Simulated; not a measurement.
# The antisite vanadium_Li in LiMgVO4 (Cmcm) at charge 0

Aim: the structure, spin and electronic states of vanadium_Li in LiMgVO4 (Cmcm) with charge 0. The model is a cell of 56 host atoms with 1 Li taken out and 1 V put in.

Calculated with an electronic-structure code; plane-wave PAW DFT, PBEsol; relaxation and single points of a defect supercell.

**1. Starting point**

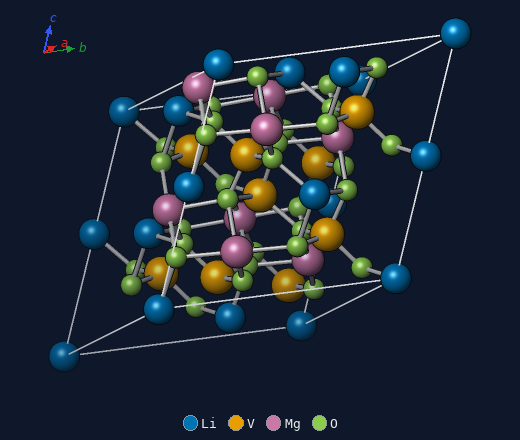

The cell as given, slightly off an axis (lithium blue, vanadium orange, magnesium pink, oxygen green). Bonds to atoms that aren't drawn are left out. Some periodic images of atoms are drawn too.

The cell holds 56 atoms: 7 Li, 9 V, 8 Mg and 32 O. Cell: a = 10.594 Å, b = 8.385 Å, c = 10.248 Å, α = 68.5°, β = 47.4°, γ = 64.1°. It derives from LiMgVO4 (space group Cmcm). Nearest the centre at fractional (0.544, 0.706, 0.294): V7 at 0.00 Å, O25 at 1.93 Å, O55 at 1.93 Å, O52 at 2.08 Å, O31 at 2.08 Å, V23 at 2.64 Å, O51 at 3.08 Å, O29 at 3.08 Å.

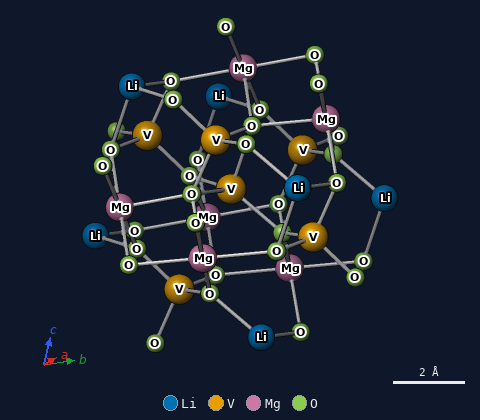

The atoms within 5 Å of the centre.

The host's dielectric constants go in as inputs: (3.63, 3.69, 3.60) for the electrons alone, (12.15, 8.58, 7.38) with the ions, from a response run on this crystal (DFPT, PBEsol) at that run's own cell.

The cell's shortest repeat is 8.4 Å.

The total moment is held at 2 μB.

**2. Relaxing the atoms, PBEsol**

Each atom starts 0.05 Å or so off its site in a random direction: a symmetric start keeps its symmetry, and would miss off-centre moves and Jahn–Teller distortions. Forces are taken at one point at (¼, ¼, ¼). The moment is locked at 2 μB to get this spin state; other moments, where tried, are runs of their own.

q0_M2.relax/input.yaml

```yaml
crystal:
  lattice:
    - [0.0, 8.5717248, 6.22503206]
    - [5.61714234, 0.0, 6.22503206]
    - [5.61714234, 8.5717248, 0.0]
  atoms:
    - { symbol: Li, position: [0.4561773, 0.2938227, 0.2061773] }
    - { symbol: Li, position: [0.4561773, 0.2938227, 0.7061773] }
    - { symbol: Li, position: [0.9561773, 0.7938227, 0.2061773] }
    - { symbol: Li, position: [0.9561773, 0.7938227, 0.7061773] }
    - { symbol: Li, position: [0.0438227, 0.2061773, 0.2938227] }
    - { symbol: Li, position: [0.0438227, 0.2061773, 0.7938227] }
    - { symbol: V, position: [0.5438227, 0.7061773, 0.2938227] }
    - { symbol: Li, position: [0.5438227, 0.7061773, 0.7938227] }
    - { symbol: Mg, position: [0.0, 0.5, 0.0] }
    - { symbol: Mg, position: [0.0, 0.5, 0.5] }
    - { symbol: Mg, position: [0.5, 0.0, 0.0] }
    - { symbol: Mg, position: [0.5, 0.0, 0.5] }
    - { symbol: Mg, position: [0.25, 0.75, 0.25] }
    - { symbol: Mg, position: [0.25, 0.75, 0.75] }
    - { symbol: Mg, position: [0.75, 0.25, 0.25] }
    - { symbol: Mg, position: [0.75, 0.25, 0.75] }
    - { symbol: V, position: [0.30234376, 0.44765624, 0.05234376] }
    - { symbol: V, position: [0.30234376, 0.44765624, 0.55234376] }
    - { symbol: V, position: [0.80234376, 0.94765624, 0.05234376] }
    - { symbol: V, position: [0.80234376, 0.94765624, 0.55234376] }
    - { symbol: V, position: [0.19765624, 0.05234376, 0.44765624] }
    - { symbol: V, position: [0.19765624, 0.05234376, 0.94765624] }
    - { symbol: V, position: [0.69765624, 0.55234376, 0.44765624] }
    - { symbol: V, position: [0.69765624, 0.55234376, 0.94765624] }
    - { symbol: O, position: [0.35567399, 0.61446977, 0.38553023] }
    - { symbol: O, position: [0.35567399, 0.61446977, 0.88553023] }
    - { symbol: O, position: [0.85567399, 0.11446977, 0.38553023] }
    - { symbol: O, position: [0.85567399, 0.11446977, 0.88553023] }
    - { symbol: O, position: [0.25754378, 0.99245622, 0.26235582] }
    - { symbol: O, position: [0.25754378, 0.99245622, 0.76235582] }
    - { symbol: O, position: [0.75754378, 0.49245622, 0.26235582] }
    - { symbol: O, position: [0.75754378, 0.49245622, 0.76235582] }
    - { symbol: O, position: [0.24245622, 0.50754378, 0.23764418] }
    - { symbol: O, position: [0.24245622, 0.50754378, 0.73764418] }
    - { symbol: O, position: [0.74245622, 0.00754378, 0.23764418] }
    - { symbol: O, position: [0.74245622, 0.00754378, 0.73764418] }
    - { symbol: O, position: [0.36446977, 0.10567399, 0.39432601] }
    - { symbol: O, position: [0.36446977, 0.10567399, 0.89432601] }
    - { symbol: O, position: [0.86446977, 0.60567399, 0.39432601] }
    - { symbol: O, position: [0.86446977, 0.60567399, 0.89432601] }
    - { symbol: O, position: [0.14432601, 0.88553023, 0.11446977] }
    - { symbol: O, position: [0.14432601, 0.88553023, 0.61446977] }
    - { symbol: O, position: [0.64432601, 0.38553023, 0.11446977] }
    - { symbol: O, position: [0.64432601, 0.38553023, 0.61446977] }
    - { symbol: O, position: [0.48764418, 0.26235582, 0.49245622] }
    - { symbol: O, position: [0.48764418, 0.26235582, 0.99245622] }
    - { symbol: O, position: [0.98764418, 0.76235582, 0.49245622] }
    - { symbol: O, position: [0.98764418, 0.76235582, 0.99245622] }
    - { symbol: O, position: [0.01235582, 0.23764418, 0.00754378] }
    - { symbol: O, position: [0.01235582, 0.23764418, 0.50754378] }
    - { symbol: O, position: [0.51235582, 0.73764418, 0.00754378] }
    - { symbol: O, position: [0.51235582, 0.73764418, 0.50754378] }
    - { symbol: O, position: [0.13553023, 0.39432601, 0.10567399] }
    - { symbol: O, position: [0.13553023, 0.39432601, 0.60567399] }
    - { symbol: O, position: [0.63553023, 0.89432601, 0.10567399] }
    - { symbol: O, position: [0.63553023, 0.89432601, 0.60567399] }
  host:
    repeats: [1, 1, 1]
    atoms:
      - { symbol: Li, position: [0.4561773, 0.2938227, 0.2061773] }
      - { symbol: Li, position: [0.4561773, 0.2938227, 0.7061773] }
      # ... 54 more atoms of the perfect host
basis:
  ecutwfc: 420
  xc_grid: 2
hamiltonian:
  xc: pbesol
kpoints:
  mp_grid: { grid: [1, 1, 1], shift: [0.25, 0.25, 0.25] }
magnetization:
  spin_polarized: true
  initial_magnetization: 2
  spin_locking: { lock_magnetization: hard }
scf:
  occupations: { method: fixed }
  max_iter: 80
output:
  forces: true
  charged_corrections:
    epsilon: [3.63, 3.69, 3.6]
    static_epsilon: [12.15, 8.58, 7.38]
    defect_position: [0.543823, 0.706177, 0.293823]
relax:
  f_tol: 0.02
  max_steps: 80
  random_displacement: { amplitude: 0.05, seed: 8242 }
checkpoint:
  write: "../q0_M2.relax.run"
  compress: false
  write_wavefunctions: true
  write_every: 100000
```

Command:

```sh
$ dft run input.yaml --threads 4 --pin off --max-ram 7536MiB --backend cpu --events-out ev --progress --plain --runs-dir out
```

Numbers of over 12 decimals in the logs are rounded to 6 here.

The program printed:

```text
[... repeated set-up lines and file paths are left out, and long positions are rounded to six places ...]
Engine: dft, aarch64-unknown-linux-gnu
Pseudopotentials: kind: paw
Pseudopotential: Li, paw, valence charge 3, recommended cutoff 420 eV (normal), Li.paw
Pseudopotential: V, paw, valence charge 13, recommended cutoff 420 eV (normal), V.paw
Pseudopotential: Mg, paw, valence charge 10, recommended cutoff 420 eV (normal), Mg.paw
Pseudopotential: O, paw, valence charge 6, recommended cutoff 420 eV (normal), O.paw
Functional definition: PBEsol
  exchange = pbesol_x
  correlation = pbesol_c
Crystal: 56 atoms, lattice volume = 599.453 Å³
Basis set: ecut = 420 eV, 11639 PW (Γ), exchange–correlation on 144×120×144 points (8 copies of the dense FFT grid, shifted against one another)
Bands: 262, of which v1, the nominal top of the filled ones, is band 205 counted from 1 (204 counted from 0)
Symmetry: 1 space group operations
k-points: 1
Non-local potential: Li, projectors of the file, l = 0: 3, l = 1: 2, l = 2: 1
Non-local potential: V, projectors of the file, l = 0: 3, l = 1: 2, l = 2: 3, l = 3: 1
Non-local potential: Mg, projectors of the file, l = 0: 3, l = 1: 2, l = 2: 1
Non-local potential: O, projectors of the file, l = 0: 2, l = 1: 2, l = 2: 1
PAW form: soft (Blöchl's): semilocal exchange-correlation on the pseudo side does not see the compensation charge
PAW frozen core: V, regenerated for the run's functional, and the local potential with it (the file was generated under x = pbe(κ = 0.804, μ = 0.219515), c = pbe(β = 0.066725))
PAW frozen core: Mg, regenerated for the run's functional, and the local potential with it (the file was generated under x = pbe(κ = 0.804, μ = 0.219515), c = pbe(β = 0.066725))
PAW frozen core: O, regenerated for the run's functional, and the local potential with it (the file was generated under x = pbe(κ = 0.804, μ = 0.219515), c = pbe(β = 0.066725))
PAW one-centre angular grid: Li, 110 points (default); XC on 64 Gauss nodes
PAW one-centre angular grid: V, 590 points (default); XC on 64 Gauss nodes
PAW one-centre angular grid: Mg, 110 points (default); XC on 64 Gauss nodes
PAW one-centre angular grid: O, 110 points (default); XC on 64 Gauss nodes
Initial density: superposition of atomic densities (chi_scale 0.1, normalization cell, long waves kept (reshape's long-wave potential 0.25 eV rms))
Starting moments: Σ|m| = 2 μB on 56 of 56 sites
Initial wavefunctions: pseudopotential atomic-orbital guess
Functional: x = pbesol(κ = 0.804, μ = 0.123457), c = pbesol(β = 0.046)
SCF iter   1: F=—  HF=-60701.242988 eV  |F-HF|=—  |Δ(HF+E_count)|=         —  Δρ=6.73e-2 (↑6.73e-2 ↓4.93e-2)  dr2=1.02e2  dr2_m=1.69e0  M=2.000 μB ∫|m|=2.119 μB  β_m=0.30  ethr=3.10e-3  ⟨swp⟩=4.0  Hψ=1620  notcnv=0  defer=104
preconditioner: auto → Resta (q_TF=auto, 2.561 Å⁻¹)  ε∞=6.1  [insulator: Δε(μ)=0.258 eV  Ē_g=10.817 eV  n_scr=174 (ndim 8)  ℏωp=24.5 eV  f_vac=0.000  ε∞_Penn≈6.1]
spin=Collinear: Resta preconditioning applied to the charge; magnetization (m = ρ↑ − ρ↓) channel mixes plain (no charge-response kernel on spin).
SCF iter   2: F=—  HF=-60693.612741 eV  |F-HF|=—  |Δ(HF+E_count)|=    7.63e0  Δρ=4.78e-2 (↑4.78e-2 ↓3.91e-2)  dr2=5.57e1  dr2_m=1.14e0  M=2.000 μB ∫|m|=2.078 μB  β_m=0.27  ethr=3.10e-3  ⟨swp⟩=3.0  Hψ=950  notcnv=0  defer=107
SCF iter   3: F=—  HF=-60690.997208 eV  |F-HF|=—  |Δ(HF+E_count)|=    2.62e0  Δρ=3.56e-2 (↑3.56e-2 ↓2.42e-2)  dr2=2.03e1  dr2_m=1.12e0  M=2.000 μB ∫|m|=2.122 μB  β_m=0.29  ethr=3.10e-3  ⟨swp⟩=3.0  Hψ=945  notcnv=0  defer=107
SCF iter   4: F=—  HF=-60689.485325 eV  |F-HF|=—  |Δ(HF+E_count)|=    1.51e0  Δρ=1.83e-2 (↑1.83e-2 ↓1.67e-2)  dr2=5.92e0  dr2_m=3.47e-1  M=2.000 μB ∫|m|=2.207 μB  β_m=0.32  ethr=3.10e-3  ⟨swp⟩=2.0  Hψ=561  notcnv=0  defer=103
SCF iter   5: F=—  HF=-60688.966633 eV  |F-HF|=—  |Δ(HF+E_count)|=   5.19e-1  Δρ=1.06e-2 (↑1.06e-2 ↓6.71e-3)  dr2=1.60e0  dr2_m=1.09e-1  M=2.000 μB ∫|m|=2.432 μB  β_m=0.35  ethr=1.44e-3  ⟨swp⟩=3.0  Hψ=637  notcnv=0  defer=105
SCF iter   6: F=—  HF=-60688.958752 eV  |F-HF|=—  |Δ(HF+E_count)|=   7.88e-3  Δρ=6.65e-3 (↑6.31e-3 ↓6.65e-3)  dr2=8.52e-1  dr2_m=7.00e-2  M=2.000 μB ∫|m|=2.717 μB  β_m=0.35  ethr=3.89e-4  ⟨swp⟩=2.5  Hψ=565  notcnv=0  defer=107
SCF iter   7: F=—  HF=-60688.960691 eV  |F-HF|=—  |Δ(HF+E_count)|=   1.94e-3  Δρ=3.20e-3 (↑3.20e-3 ↓3.03e-3)  dr2=1.33e-1  dr2_m=2.53e-2  M=2.000 μB ∫|m|=2.744 μB  β_m=0.42  ethr=2.08e-4  ⟨swp⟩=4.0  Hψ=634  notcnv=0  defer=110
SCF iter   8: F=—  HF=-60688.993197 eV  |F-HF|=—  |Δ(HF+E_count)|=   3.25e-2  Δρ=3.80e-3 (↑2.38e-3 ↓3.80e-3)  dr2=2.15e-1  dr2_m=2.17e-2  M=2.000 μB ∫|m|=2.956 μB  β_m=0.38  ethr=3.25e-5  ⟨swp⟩=3.0  Hψ=818  notcnv=0  defer=109
SCF iter   9: F=—  HF=-60688.999633 eV  |F-HF|=—  |Δ(HF+E_count)|=   6.44e-3  Δρ=2.01e-3 (↑1.59e-3 ↓2.01e-3)  dr2=4.24e-2  dr2_m=1.03e-2  M=2.000 μB ∫|m|=2.977 μB  β_m=0.42  ethr=3.25e-5  ⟨swp⟩=3.0  Hψ=605  notcnv=0  defer=109
SCF iter  10: F=—  HF=-60689.005570 eV  |F-HF|=—  |Δ(HF+E_count)|=   5.94e-3  Δρ=1.20e-3 (↑1.19e-3 ↓1.20e-3)  dr2=1.01e-2  dr2_m=5.43e-3  M=2.000 μB ∫|m|=3.061 μB  β_m=0.54  ethr=1.03e-5  ⟨swp⟩=3.0  Hψ=636  notcnv=0  defer=110
[...]
SCF iter  20: F=-60689.013052 eV  HF=-60689.013056 eV  |F-HF|=4.05e-6  |Δ(HF+E_count)|=   1.97e-6  Δρ=1.84e-5 (↑1.84e-5 ↓1.76e-5)  dr2=5.92e-6  dr2_m=6.89e-7  M=2.000 μB ∫|m|=3.228 μB  ethr=2.44e-9  ⟨swp⟩=3.0  Hψ=1248  notcnv=0
SCF 1 converged in 20 iterations: F = -60689.013052 eV  dr2 = 5.92e-6
  greatest PAW one-centre occupation: 1.000 electrons in one spin orbital (limit 2), on the Mg atom at site 8 (counted from 0), in its partial waves of l = 0
relax step   1: F+E_penalty+E_count = -60689.01305224 eV  Δ(F+E_penalty+E_count) = +0.000e0 eV  max|allowed force component| = 4.431e0 eV/Å  Δτ_max = 0.0000 Å  (20 SCF iters, dr2 threshold 1.00e-5 eV, accepted)
[...]
relax step   2: F+E_penalty+E_count = -60690.29955208 eV  Δ(F+E_penalty+E_count) = -1.286e0 eV  max|allowed force component| = 2.039e0 eV/Å  Δτ_max = 0.0816 Å  (10 SCF iters, dr2 threshold 1.00e-4 eV, accepted)
relax step   3: F+E_penalty+E_count = -60690.81107544 eV  Δ(F+E_penalty+E_count) = -5.115e-1 eV  max|allowed force component| = 9.180e-1 eV/Å  Δτ_max = 0.1791 Å  (15 SCF iters, dr2 threshold 1.00e-4 eV, accepted)
relax step   4: F+E_penalty+E_count = -60690.95728884 eV  Δ(F+E_penalty+E_count) = -1.462e-1 eV  max|allowed force component| = 1.598e-1 eV/Å  Δτ_max = 0.0908 Å  (9 SCF iters, dr2 threshold 1.00e-4 eV, accepted)
relax step   5: F+E_penalty+E_count = -60690.96451578 eV  Δ(F+E_penalty+E_count) = -7.227e-3 eV  max|allowed force component| = 1.061e-1 eV/Å  Δτ_max = 0.0195 Å  (14 SCF iters, dr2 threshold 1.60e-6 eV, accepted)
relax step   6: F+E_penalty+E_count = -60690.96817181 eV  Δ(F+E_penalty+E_count) = -3.656e-3 eV  max|allowed force component| = 2.758e-2 eV/Å  Δτ_max = 0.0126 Å  (10 SCF iters, dr2 threshold 7.04e-7 eV, accepted)
[...]
relax step   7: F+E_penalty+E_count = -60690.96840127 eV  Δ(F+E_penalty+E_count) = -2.295e-4 eV  max|allowed force component| = 1.479e-2 eV/Å  Δτ_max = 0.0070 Å  (13 SCF iters, accepted)
NSCF: frozen V_eff on 1 k-points
the band table was solved once a step of the walk had ended and its energy, with any forces and stress, was formed, with the checks that follow a solve (2133 applications of the Hamiltonian). They found nothing against the state; [...]
SCF converged after 13 iterations
Stability checked in part: among states of this total moment the steps that led to this state did not find it unstable. No probe was made; neither looks for a lower state of another moment (fixed_total_moment; see scf.lower_state_search)
Magnetization: 2.0000 μB (206.0000 up, 204.0000 down)
Absolute magnetization: 2.7816 μB (∫|ρ↑−ρ↓|, with the PAW one-centre terms)
Spin contamination: 0.1140 ħ² per cell (⟨S²⟩ above its minimum at these occupations)
Per-site moments (μB) at R_I (Å): [(0.000129021, 0.793329), (-0.000271826, 0.776637), (-0.00027308, 0.776285), [... 53 left out ...]
Free energy (F): -60690.968401 eV
Harris-Foulkes:  -60690.968401 eV  (|F-HF|=1.30e-8)
Internal energy: -60690.968401 eV  (E = F + TS)
E sigma→0 (E₀):  -60690.968401 eV
Fermi energy:    8.657448 (↑ 8.657448, ↓ 8.474650) eV
--- Per-component energies (eV) ---
  E_band       = -5864.337465
  E_kinetic    = 9409.620261
  E_local      = -37171.533947  (includes V_loc(G=0)·N_el)
  E_nonlocal   = 1650.538449
  E_hartree    = 14156.114194
  E_xc         = -3809.076350
  E_vxc        = -4880.443712  (∫ρ·V_xc dr)
  E_paw        = -17022.446190  (= ΣΔE_a)
  E_vpaw       = -3184.826537  (= ΣTr[D̂ρ^β])
  E_aug_tail   = 0.081442  (compensation charges beyond the density's cutoff)
  E_ewald      = -27907.213484
  E_core_change = 2.947223  (= ΣΔE_core)
  E_smearing   = -0.000000  (= −TS)
  E_closure    = 0.000000  (closes the sum)
  Σ components = -60690.968401   (vs F -60690.968401, Δ=0.00e0)
--- Forces (eV/Å), atoms counted from 1 ---
  atom   1  Li     0.00178517     0.00482433     0.00309095
  atom   2  Li    -0.00112731    -0.00164369    -0.00230926
  [... 4 atoms left out ...]
  atom   7  V     -0.00754459     0.00321407     0.00128862
  [... 10 atoms left out ...]
  atom  18  V     -0.00390370    -0.00217482     0.00257080
  atom  19  V     -0.00451309     0.00119491    -0.00685947
  [... 3 atoms left out ...]
  atom  23  V      0.01134228    -0.00931048    -0.00311483
  [... 1 atom left out ...]
  atom  25  O     -0.00077358     0.00334060    -0.00218368
  [... 3 atoms left out ...]
  atom  29  O      0.00610821     0.00211410     0.00001367
  [... 1 atom left out ...]
  atom  31  O     -0.00247259     0.00071332    -0.00005280
  [... 19 atoms left out ...]
  atom  51  O     -0.00405164    -0.00116511    -0.00136726
  atom  52  O      0.00534549     0.00517645    -0.00111365
  [... 2 atoms left out ...]
  atom  55  O      0.00011671    -0.00434476    -0.00291625
  [... 1 atom left out ...]
  max |Σ_I F_I| component: 1.78e-5 eV/Å
--- Band table (eV) ---
  k-point 0 ↑: bands = ["-66.4583", "-66.4573", "-66.2732", "-66.2710", [... 254 left out ...] "15.3415", "15.3615", "15.4534", "15.6525"]
  k-point 0 ↓: bands = ["-66.4581", "-66.4571", "-66.2730", "-66.2707", [... 254 left out ...] "15.3663", "15.3815", "15.4773", "15.6725"]
--- Relaxed structure (7 steps of the walk, 7 accepted, 0 SCFs on fresh bases) ---
  F+E_penalty+E_count = -60690.96840127 eV   max|allowed force component| = 1.479e-2 eV/Å
  atoms:
    - { symbol: Li, position: [0.455475, 0.294198, 0.206050] }
    - { symbol: Li, position: [0.455426, 0.293140, 0.707809] }
    [... 4 atoms left out ...]
    - { symbol: V, position: [0.553445, 0.696285, 0.304683] }
    [... 10 atoms left out ...]
    - { symbol: V, position: [0.301600, 0.443967, 0.556454] }
    - { symbol: V, position: [0.805275, 0.948491, 0.052865] }
    [... 3 atoms left out ...]
    - { symbol: V, position: [0.697273, 0.552443, 0.448445] }
    [... 1 atom left out ...]
    - { symbol: O, position: [0.367533, 0.618594, 0.382280] }
    [... 3 atoms left out ...]
    - { symbol: O, position: [0.259274, 0.990406, 0.263529] }
    [... 1 atom left out ...]
    - { symbol: O, position: [0.756294, 0.493446, 0.249505] }
    [... 19 atoms left out ...]
    - { symbol: O, position: [0.512525, 0.737250, 0.010231] }
    - { symbol: O, position: [0.498301, 0.751380, 0.507595] }
    [... 2 atoms left out ...]
    - { symbol: O, position: [0.630750, 0.882454, 0.119064] }
    [... 1 atom left out ...]
```

The job ended after 2.7 min (4 threads of Arm Neoverse V1, shared host; peak memory 2 GiB).

Step by step:

| step | energy less that of the first step (eV) | largest force component (eV/Å) |
| --- | --- | --- |
| 1 | 0.0000 | 4.4306 |
| 2 | -1.2865 | 2.0394 |
| 3 | -1.7980 | 0.9180 |
| 4 | -1.9442 | 0.1598 |
| 5 | -1.9515 | 0.1061 |
| 6 | -1.9551 | 0.0276 |
| 7 | -1.9553 | 0.0148 |

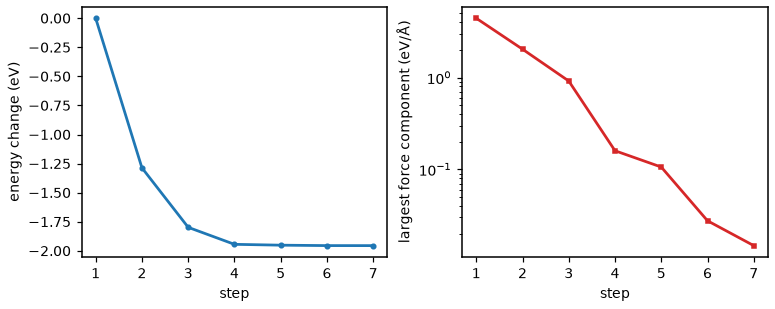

Energy and largest force along the relaxation.

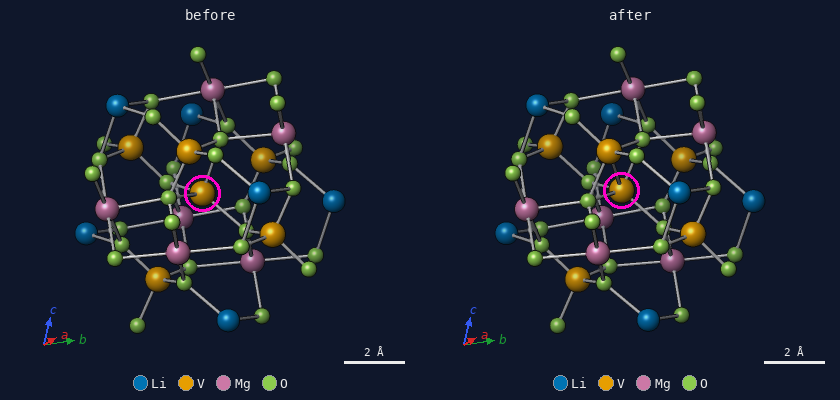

Before and after: the atoms that start within 5 Å of the centre. V7, which moves most, is ringed if it is among them.

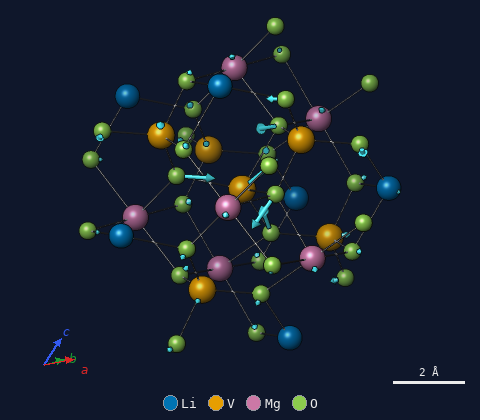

Displacements in the relaxation from the typed sites near the centre, exaggerated, the mean shift taken out; the longest in the cell stands for 0.18 Å.

The atoms that moved most (Å, from the sites as typed, ahead of the random displacement, the mean shift of all atoms taken out):

| atom | dx | dy | dz | length |
| --- | --- | --- | --- | --- |
| V7 | 0.000 | 0.176 | 0.000 | 0.176 |
| O31 | -0.072 | -0.121 | 0.000 | 0.140 |
| O52 | 0.072 | -0.120 | 0.000 | 0.140 |
| O55 | 0.003 | 0.074 | -0.102 | 0.126 |
| O25 | 0.000 | 0.074 | 0.101 | 0.126 |
| O39 | 0.002 | -0.032 | 0.042 | 0.053 |
| O44 | -0.002 | -0.029 | -0.040 | 0.050 |
| Mg10 | 0.000 | -0.043 | 0.003 | 0.043 |

The largest force component ends at 0.0148 eV/Å, within the tolerance of 0.02 eV/Å. The energy fell by 1.96 eV, counted from the randomly displaced start.

Neighbours of V7 at the end:

| atom | distance (Å) |
| --- | --- |
| O55 | 1.885 |
| O25 | 1.885 |
| O31 | 1.924 |
| O52 | 1.925 |
| V23 | 2.465 |
| V19 | 3.138 |
| V18 | 3.138 |
| O29 | 3.206 |
| O51 | 3.208 |
| O42 | 3.262 |
| O40 | 3.262 |
| O37 | 3.263 |
| O43 | 3.263 |

(Continued in part 2 of 2.)

[Logs are printed without paths, hosts, clocks, repeated set-up lines and the standing remarks that a program may print on its own settings, such as how far it seeks lower states.]

[Hosts, paths, dates, database ids (printed as entryN), source tags and the programs' standing remarks are cut or masked in the printed files.]

[A defect's name tells the site on which it was built; relaxed atoms can leave that site.]

[For some hosts the program warned that the k-mesh of the response run may be too coarse for force constants and the static dielectric constant; such warnings are not shown here.]
